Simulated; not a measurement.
# Density of states of HfB₂ by PBE and PBEsol

HfB₂ (space group P6/mmm, No. 191); a = 3.140 Å and c = 3.480 Å. The same cell was run with PBE and PBEsol. Each set counts from its own Fermi level. Curves are smoothed (Gaussian, σ = 0.1 eV).

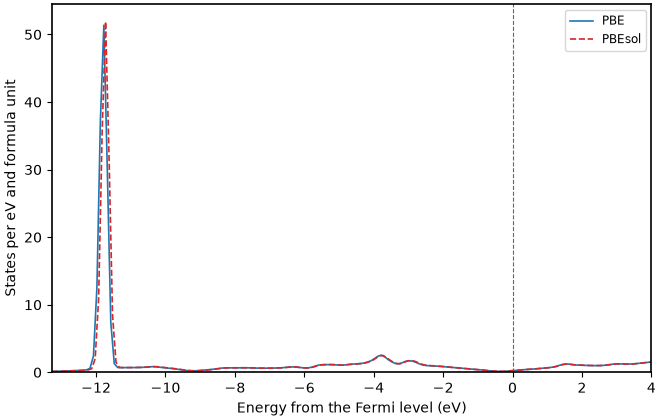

Means are taken over the group of filled bands that holds most of a shell.

| level | states at the Fermi level (per eV and formula unit) | mean energy of filled Hf 4f (eV) |
| --- | --- | --- |
| PBE | 0.26 | −11.77 |
| PBEsol | 0.26 | −11.72 |

The mean energies in the table differ by less than 0.1 eV.

Spin–orbit coupling is left out; it splits the Hf 4f level in two, over 1 eV apart. PBE also puts this level too high.

Unless a measurement is named, the values are calculated.

Run times and hardware (SCF, bands and DOS, HfB2, 3 atoms, k-mesh 12×12×10, cutoff 420 eV, dense mesh 24×24×18), all on 2 threads of Intel Xeon 6975P-C (Granite Rapids), shared host:

| level | wall time |
| --- | --- |
| PBE | 5.2 s |
| PBEsol | 5.3 s |
